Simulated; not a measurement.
# Vibrational modes of GaN

GaN (space group P6₃mc, No. 186), a = 3.183 Å and c = 5.184 Å. Drawn are three of the zone-centre modes. The arrows give direction and relative size of each atom's displacement. Modes computed with r²SCAN by linear response (a plane-wave cutoff of 500 eV and 9 × 9 × 6 k-points), at the computed lattice constants.

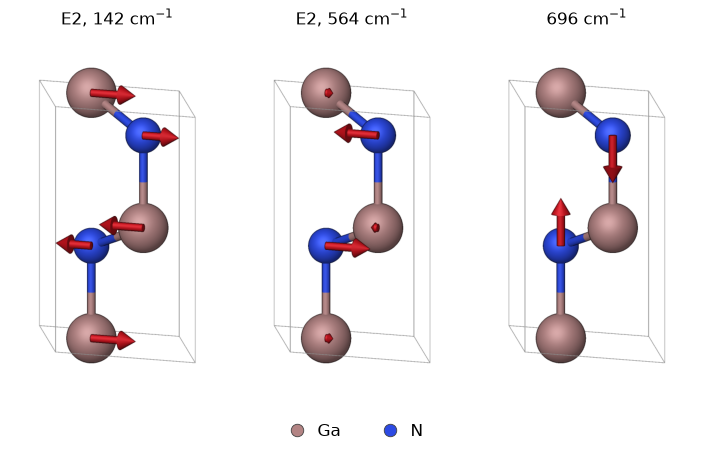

- The E2 mode at 142 cm⁻¹ is twofold, so the motion can also point elsewhere; in it Ga has 88 % of the kinetic energy.
- The E2 mode at 564 cm⁻¹ is twofold, so the motion can also point elsewhere; in it N has 88 % of the kinetic energy.
- The mode at 696 cm⁻¹: only N atoms move.

Cost of the run (DFPT phonons, r2SCAN, GaN, 4 atoms, k-mesh 9×9×6, cutoff 500 eV): 76 s of wall time on 4 threads of Arm Neoverse V1, shared host.
